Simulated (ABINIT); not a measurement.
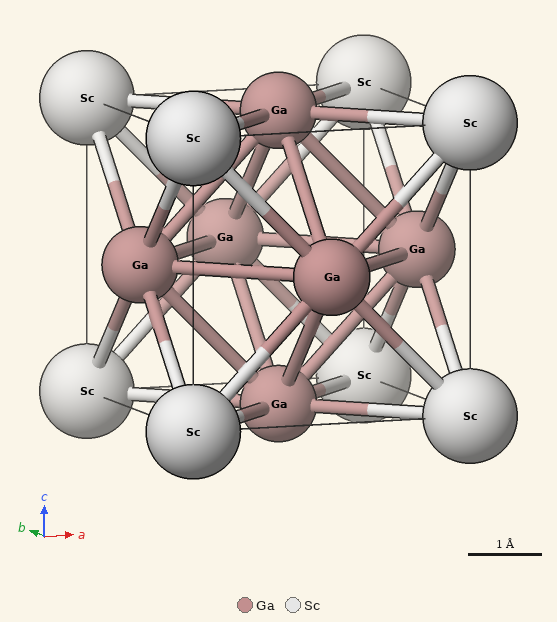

*The structure (ball-and-stick view of the cell of the calculation, seen slightly off an axis). An atom can appear more than once, as a periodic image.*

# Phonon calculation of ScGa₃ (part 1 of 2)

- system: ScGa₃ (Pm-3m, 4 atoms in the cell)
- method: Kohn-Sham DFT of a periodic cell, LDA, JTH PAW LDA v2.0, no spin polarisation (ABINIT 10.8.3)

The structure derives from an entry of the Crystallography Open Database.

The input
```
# Datasets
ndtset 2

# Pseudopotentials
pp_dirpath "./"
pseudos "Ga.LDA_PW-JTH.xml, Sc.LDA_PW-JTH.xml"

# Structure
acell 7.7384284803 7.7384284803 7.7384284803
rprim
     1.0000000000     0.0000000000     0.0000000000
     0.0000000000     1.0000000000     0.0000000000
     0.0000000000     0.0000000000     1.0000000000
ntypat 2
znucl 31 21
natom 4
typat 1 1 1 2
xred
            1/2            1/2            0.0
            1/2            0.0            1/2
            0.0            1/2            1/2
            0.0            0.0            0.0

# Plane-wave basis
ecut 13.0
pawecutdg 26.0

# k points
ngkpt 8 8 8
nshiftk 1
shiftk 0.0 0.0 0.0

# Exchange and correlation
ixc 7

# Bands and occupations
nband 34
occopt 3
tsmear 0.2 eV

# SCF cycle
nstep 80

# Output
prteig 0
prtebands 0
prtwf 0
prtden 0
prtpot 0

# Dataset 1: ground state
kptopt1 1
tolvrs1 1.0e-11
prtwf1 1
tolwfr1 1.0e-14
nbdbuf1 4
nline1 6

# Dataset 2: response at q = 0 to atomic displacements
rfphon2 1
rfatpol2 1 4
rfdir2 1 1 1
getwfk2 1
kptopt2 2
nqpt2 1
qpt2 0.0 0.0 0.0
tolvrs2 1.0e-8
```

File mrgddb.in
```
merged_DDB
ScGa3
2
runo_DS1_DDB
runo_DS2_DDB
```

File anaddb.abi
```
ddb_filepath "merged_DDB"
output_file "anaddb.abo"
outdata_prefix "ana"
asr 1
chneut 0
dipdip 0
dieflag 0
enunit 0
eivec 0
nph1l 1
qph1l 0.0 0.0 0.0 1.0
```

Run on 1 thread of Arm Neoverse V1, 24 GiB of memory available, shared host.

Launch command:
```bash
abinit run.abi > log 2>&1
mrgddb < mrgddb.in > mrgddb.log 2>&1
anaddb anaddb.abi > anaddb.log 2>&1
```

Log
```
.Version 10.8.3 of ABINIT
 DATASET    1 : space group Pm -3 m (#221); Bravais cP (primitive cubic)
================================================================================
 Values of the parameters that define the memory need for DATASET  1.
     intxc =       0    ionmov =       0      iscf =      17    lmnmax =      18
     lnmax =       6     mgfft =      27  mpssoang =       3    mqgrid =    3001
     natom =       4  nloc_mem =       2    nspden =       1   nspinor =       1
    nsppol =       1      nsym =      48    n1xccc =       1    ntypat =       2
    occopt =       3   xclevel =       1
       mpw =        1060          nfft =       19683          nkpt =          35
 PAW method is used; the additional fine FFT grid is defined by:
   mgfftf=        36    nfftf =     46656
================================================================================
================================================================================

 DATASET    2 : space group Pm -3 m (#221); Bravais cP (primitive cubic)
================================================================================
 Values of the parameters that define the memory need for DATASET  2 (RF).
     intxc =       0      iscf =       7    lmnmax =      18     lnmax =       6
     mgfft =      27  mpssoang =       3    mqgrid =    3001     natom =       4
  nloc_mem =       2    nspden =       1   nspinor =       1    nsppol =       1
      nsym =      48    n1xccc =       1    ntypat =       2    occopt =       3
   xclevel =       1
      nfft =       19683          nkpt =         260
================================================================================
================================================================================

--------------------------------------------------------------------------------
------------- Echo of variables that govern the present computation ------------
--------------------------------------------------------------------------------
 -outvars: echo values of preprocessed input variables --------
            acell      7.7384284803E+00  7.7384284803E+00  7.7384284803E+00 Bohr
              amu      6.97230000E+01  4.49559100E+01
             ecut      1.30000000E+01 Hartree
           getwfk1          0
           getwfk2          1
             iscf1         17
             iscf2          7
                       outvar_i_n : Printing only first  50 k-points.
              ixc           7
           jdtset        1    2
                       outvar_i_n : Printing only first  50 k-points.
           kptopt1          1
           kptopt2          2
         kptrlatt        8    0    0      0    8    0      0    0    8
          kptrlen      6.19074278E+01
            natom           4
            nband1         34
            nband2         34
           nbdbuf1          4
           nbdbuf2          2
           ndtset           2
            ngfft          27      27      27
          ngfftdg          36      36      36
             nkpt1         35
             nkpt2        260
            nline1          6
            nline2          4
             nqpt1          0
             nqpt2          1
            nstep          80
             nsym          48
           ntypat           2
                       prtocc : prtvol=0, do not print more k-points.
           occopt           3
        optdriver1          0
        optdriver2          1
        pawecutdg      2.60000000E+01 Hartree
           prtden           0
        prtebands           0
           prteig           0
            prtwf1          1
            prtwf2          0
           rfphon1          0
           rfphon2          1
          spgroup         221
           tolvrs1     1.00000000E-11
           tolvrs2     1.00000000E-08
           tolwfr1     1.00000000E-14
           tolwfr2     0.00000000E+00
           tsmear      7.34986444E-03 Hartree
            typat      1  1  1  2
           useylm           1
                       outvars : Printing only first  50 k-points.
           xangst      2.0474999986E+00  2.0474999986E+00  0.0000000000E+00
                       2.0474999986E+00  0.0000000000E+00  2.0474999986E+00
                       0.0000000000E+00  2.0474999986E+00  2.0474999986E+00
                       0.0000000000E+00  0.0000000000E+00  0.0000000000E+00
            xcart      3.8692142401E+00  3.8692142401E+00  0.0000000000E+00
                       3.8692142401E+00  0.0000000000E+00  3.8692142401E+00
                       0.0000000000E+00  3.8692142401E+00  3.8692142401E+00
                       0.0000000000E+00  0.0000000000E+00  0.0000000000E+00
             xred      5.0000000000E-01  5.0000000000E-01  0.0000000000E+00
                       5.0000000000E-01  0.0000000000E+00  5.0000000000E-01
                       0.0000000000E+00  5.0000000000E-01  5.0000000000E-01
                       0.0000000000E+00  0.0000000000E+00  0.0000000000E+00
            znucl       31.00000   21.00000

================================================================================

 chkinp: Checking input parameters for consistency, jdtset=   1.

 chkinp: Checking input parameters for consistency, jdtset=   2.

================================================================================
== DATASET  1 ==================================================================

--- !DatasetInfo
iteration_state: {dtset: 1, }
dimensions: {natom: 4, nkpt: 35, mband: 34, nsppol: 1, nspinor: 1, nspden: 1, mpw: 1060, }
cutoff_energies: {ecut:  13.0, pawecutdg:  26.0, }
electrons: {nelect:   5.00000000E+01, charge:   0.00000000E+00, occopt:   3.00000000E+00, tsmear:   7.34986444E-03, }
meta: {optdriver: 0, ionmov: 0, optcell: 0, iscf: 17, paral_kgb: 0, }
...

 Exchange-correlation functional for the present dataset will be:
  LDA: Perdew-Wang 92 LSD fit to Ceperley-Alder data - ixc=7
  J.P.Perdew and Y.Wang, PRB 45, 13244 (1992)

 Real(R)+Recip(G) space primitive vectors, cartesian coordinates (Bohr,Bohr^-1):
 R(1)=  7.7384285  0.0000000  0.0000000  G(1)=  0.1292252  0.0000000  0.0000000
 R(2)=  0.0000000  7.7384285  0.0000000  G(2)=  0.0000000  0.1292252  0.0000000
 R(3)=  0.0000000  0.0000000  7.7384285  G(3)=  0.0000000  0.0000000  0.1292252
 Unit cell volume ucvol=  4.6340244E+02 bohr^3
 Angles (23,13,12)=  9.00000000E+01  9.00000000E+01  9.00000000E+01 degrees

 Coarse grid specifications (used for wave-functions):

 getcut: wavevector=  0.0000  0.0000  0.0000  ngfft=  27  27  27
         ecut(hartree)=     13.000   => boxcut(ratio)=   2.07006

 Fine grid specifications (used for densities):

 getcut: wavevector=  0.0000  0.0000  0.0000  ngfft=  36  36  36
         ecut(hartree)=     26.000   => boxcut(ratio)=   2.02674

--- Pseudopotential description ------------------------------------------------
- pspini: atom type   1  psp file is ./Ga.LDA_PW-JTH.xml
 Pseudopotential format is: paw10
 basis_size (lnmax)=  6 (lmn_size= 18), orbitals=   0   0   1   1   2   2
 Spheres core radius: rc_sph= 2.10359248
 Shapefunction is BESSEL type: shapef(r,l)=aa(1,l)*jl(q(1,l)*r)+aa(2,l)*jl(q(2,l)*r)
 Radius for shape functions =  1.80829011
 Compensation charge density is not taken into account in XC energy/potential

- pspini: atom type   2  psp file is ./Sc.LDA_PW-JTH.xml
 Pseudopotential format is: paw10
 basis_size (lnmax)=  6 (lmn_size= 18), orbitals=   0   0   1   1   2   2
 Spheres core radius: rc_sph= 2.41050872
 Shapefunction is BESSEL type: shapef(r,l)=aa(1,l)*jl(q(1,l)*r)+aa(2,l)*jl(q(2,l)*r)
 Radius for shape functions =  2.10063212
 Compensation charge density is not taken into account in XC energy/potential

   4.09663947E+03                                ecore*ucvol(ha*bohr**3)
--------------------------------------------------------------------------------

================================================================================

--- !BeginCycle
iteration_state: {dtset: 1, }
solver: {iscf: 17, nstep: 80, nline: 6, wfoptalg: 10, }
tolerances: {tolwfr: 1.00E-14, tolvrs: 1.00E-11, }
...

     iter   Etot(hartree)      deltaE(h)  residm     nres2
 ETOT  1  -284.24293994850    -2.842E+02 1.372E+00 1.451E+00
 ETOT  2  -285.07650172178    -8.336E-01 1.590E-03 3.118E-01
 ETOT  3  -285.07166761603     4.834E-03 3.090E-03 8.646E-02
 ETOT  4  -285.07208242844    -4.148E-04 4.928E-05 1.721E-02
 ETOT  5  -285.07206730318     1.513E-05 3.750E-05 9.944E-04
 ETOT  6  -285.07207083138    -3.528E-06 4.813E-06 7.971E-05
 ETOT  7  -285.07207183635    -1.005E-06 1.378E-07 2.939E-05
 ETOT  8  -285.07207162772     2.086E-07 1.515E-07 7.002E-07
 ETOT  9  -285.07207164524    -1.752E-08 8.883E-10 4.249E-07
 ETOT 10  -285.07207164316     2.085E-09 2.341E-10 2.338E-08
 ETOT 11  -285.07207164311     4.241E-11 5.317E-11 1.626E-09
 ETOT 12  -285.07207164313    -1.506E-11 3.705E-12 6.403E-11
 ETOT 13  -285.07207164313     3.979E-13 1.182E-13 1.533E-11
 ETOT 14  -285.07207164313    -1.080E-12 1.149E-14 3.980E-12
 ETOT 15  -285.07207164313     1.990E-12 1.122E-14 1.103E-12
 ETOT 16  -285.07207164313    -6.821E-13 9.988E-15 5.058E-13

 At SCF step   16  max residual=  9.99E-15 < tolwfr=  1.00E-14 AND nres2   =  5.06E-13 < tolvrs=  1.00E-11 =>converged.

 Cartesian components of stress tensor (hartree/bohr^3)
  sigma(1 1)=  1.93769490E-04  sigma(3 2)=  0.00000000E+00
  sigma(2 2)=  1.93769490E-04  sigma(3 1)=  0.00000000E+00
  sigma(3 3)=  1.93769490E-04  sigma(2 1)=  0.00000000E+00

--- !ResultsGS
iteration_state: {dtset: 1, }
comment   : Summary of ground state results
lattice_vectors:
- [  7.7384285,   0.0000000,   0.0000000, ]
- [  0.0000000,   7.7384285,   0.0000000, ]
- [  0.0000000,   0.0000000,   7.7384285, ]
lattice_lengths: [   7.73843,    7.73843,    7.73843, ]
lattice_angles: [ 90.000,  90.000,  90.000, ] # degrees, (23, 13, 12)
lattice_volume:   4.6340244E+02
convergence: {deltae: -6.821E-13, res2:  5.058E-13, residm:  9.988E-15, diffor: null, }
etotal    :  -2.85072072E+02
entropy   :   0.00000000E+00
fermie    :   2.74135900E-01
cartesian_stress_tensor: # hartree/bohr^3
- [  1.93769490E-04,   0.00000000E+00,   0.00000000E+00, ]
- [  0.00000000E+00,   1.93769490E-04,   0.00000000E+00, ]
- [  0.00000000E+00,   0.00000000E+00,   1.93769490E-04, ]
pressure_GPa:  -5.7009E+00
xred      :
- [  5.0000E-01,   5.0000E-01,   0.0000E+00, Ga]
- [  5.0000E-01,   0.0000E+00,   5.0000E-01, Ga]
- [  0.0000E+00,   5.0000E-01,   5.0000E-01, Ga]
- [  0.0000E+00,   0.0000E+00,   0.0000E+00, Sc]
cartesian_forces: # hartree/bohr
- [ -0.00000000E+00,  -0.00000000E+00,  -0.00000000E+00, ]
- [ -0.00000000E+00,  -0.00000000E+00,  -0.00000000E+00, ]
- [ -0.00000000E+00,  -0.00000000E+00,  -0.00000000E+00, ]
- [ -0.00000000E+00,  -0.00000000E+00,  -0.00000000E+00, ]
force_length_stats: {min:   0.00000000E+00, max:   0.00000000E+00, mean:   0.00000000E+00, }
...

 Integrated electronic density in atomic spheres:
 ------------------------------------------------
 Atom  Sphere_radius  Integrated_density
    1        2.10359         11.05254951
    2        2.10359         11.05254951
    3        2.10359         11.05254951
    4        2.41051          9.25064938

================================================================================

 ----iterations are completed or convergence reached----

 Mean square residual over all n,k,spin=   34.795E-16; max=  99.881E-16
 reduced coordinates (array xred) for    4 atoms
       0.500000000000      0.500000000000      0.000000000000
       0.500000000000      0.000000000000      0.500000000000
       0.000000000000      0.500000000000      0.500000000000
       0.000000000000      0.000000000000      0.000000000000
 rms dE/dt=  0.0000E+00; max dE/dt=  0.0000E+00; dE/dt below (all hartree)
    1       0.000000000000      0.000000000000      0.000000000000
    2       0.000000000000      0.000000000000      0.000000000000
    3       0.000000000000      0.000000000000      0.000000000000
    4       0.000000000000      0.000000000000      0.000000000000

 cartesian coordinates (angstrom) at end:
    1      2.04749999859970     2.04749999859970     0.00000000000000
    2      2.04749999859970     0.00000000000000     2.04749999859970
    3      0.00000000000000     2.04749999859970     2.04749999859970
    4      0.00000000000000     0.00000000000000     0.00000000000000

 cartesian forces (hartree/bohr) at end:
    1     -0.00000000000000    -0.00000000000000    -0.00000000000000
    2     -0.00000000000000    -0.00000000000000    -0.00000000000000
    3     -0.00000000000000    -0.00000000000000    -0.00000000000000
    4     -0.00000000000000    -0.00000000000000    -0.00000000000000
 frms,max,avg= 0.0000000E+00 0.0000000E+00   0.000E+00  0.000E+00  0.000E+00 h/b

 cartesian forces (eV/Angstrom) at end:
    1     -0.00000000000000    -0.00000000000000    -0.00000000000000
    2     -0.00000000000000    -0.00000000000000    -0.00000000000000
    3     -0.00000000000000    -0.00000000000000    -0.00000000000000
    4     -0.00000000000000    -0.00000000000000    -0.00000000000000
 frms,max,avg= 0.0000000E+00 0.0000000E+00   0.000E+00  0.000E+00  0.000E+00 e/A
 length scales=  7.738428480300  7.738428480300  7.738428480300 bohr
              =  4.094999997199  4.094999997199  4.094999997199 angstroms
 Fermi (or HOMO) energy (hartree) =   0.27414   Average Vxc (hartree)=  -0.38944
 Eigenvalues (hartree) for nkpt=  35  k points:
 kpt#   1, nband= 34, wtk=  0.00195, kpt=  0.0000  0.0000  0.0000 (reduced coord)
  -1.52106   -0.74745   -0.74745   -0.74745   -0.28378   -0.28289   -0.28289   -0.28289
  -0.27803   -0.27803   -0.27317   -0.27317   -0.27317   -0.27090   -0.27090   -0.26663
  -0.26625   -0.26625   -0.26625   -0.12742    0.15579    0.15579    0.20383    0.20383
   0.20383    0.33678    0.33678    0.33678    0.38841    0.39866    0.39866    0.45554
   0.45554    0.45554
      occupation numbers for kpt#   1
   2.00000    2.00000    2.00000    2.00000    2.00000    2.00000    2.00000    2.00000
   2.00000    2.00000    2.00000    2.00000    2.00000    2.00000    2.00000    2.00000
   2.00000    2.00000    2.00000    2.00000    2.00000    2.00000    1.99986    1.99986
   1.99986    0.00040    0.00040    0.00040    0.00000    0.00000    0.00000    0.00000
   0.00000    0.00000
 prteigrs : prtvol=0 or 1, do not print more k-points.

--- !EnergyTerms
iteration_state     : {dtset: 1, }
comment             : Components of total free energy in Hartree
kinetic             :  2.15563527955314E+01
hartree             :  7.09815418469359E+01
xc                  : -8.13156843619596E+00
Ewald energy        : -1.85586978769466E+02
psp_core            :  8.84034931739954E+00
local_psp           : -2.01038010029095E+02
PAW spherical_terms :  8.31360257646710E+00
internal            : -2.85064710698423E+02
'-kT*entropy'       : -7.36101634449072E-03
total_energy        : -2.85072071714768E+02
total_energy_eV     : -7.75720625137254E+03
...

--- !EnergyTermsDC
iteration_state     : {dtset: 1, }
comment             : '"Double-counting" decomposition of free energy'
band_energy         : -1.43097664590049E+01
Ewald energy        : -1.85586978769466E+02
psp_core            :  8.84034931739954E+00
xc_dc               : -6.88553342985478E+01
PAW spherical_terms : -2.51529804171654E+01
internal            : -2.85064710626784E+02
'-kT*entropy'       : -7.36101634449072E-03
total_energy_dc     : -2.85072071643129E+02
total_energy_dc_eV  : -7.75720624942314E+03
...

--- !EnergyTermsWithPAWCore
iteration_state     : {dtset: 1, }
comment             : 'Components of total free energy, including PAW core contributions'
Total energy        : -6.58635052823320E+03
Total energy DC     : -6.58635052816156E+03
Total energy (eV)   : -1.79223728175175E+05
Total energy DC (eV): -1.79223728173225E+05
...

 Cartesian components of stress tensor (hartree/bohr^3)
  sigma(1 1)=  1.93769490E-04  sigma(3 2)=  0.00000000E+00
  sigma(2 2)=  1.93769490E-04  sigma(3 1)=  0.00000000E+00
  sigma(3 3)=  1.93769490E-04  sigma(2 1)=  0.00000000E+00
```

The LDA phonon run behind this took 11 min of wall time on one thread of Arm Neoverse V1. The machine was shared, so the time is rough.
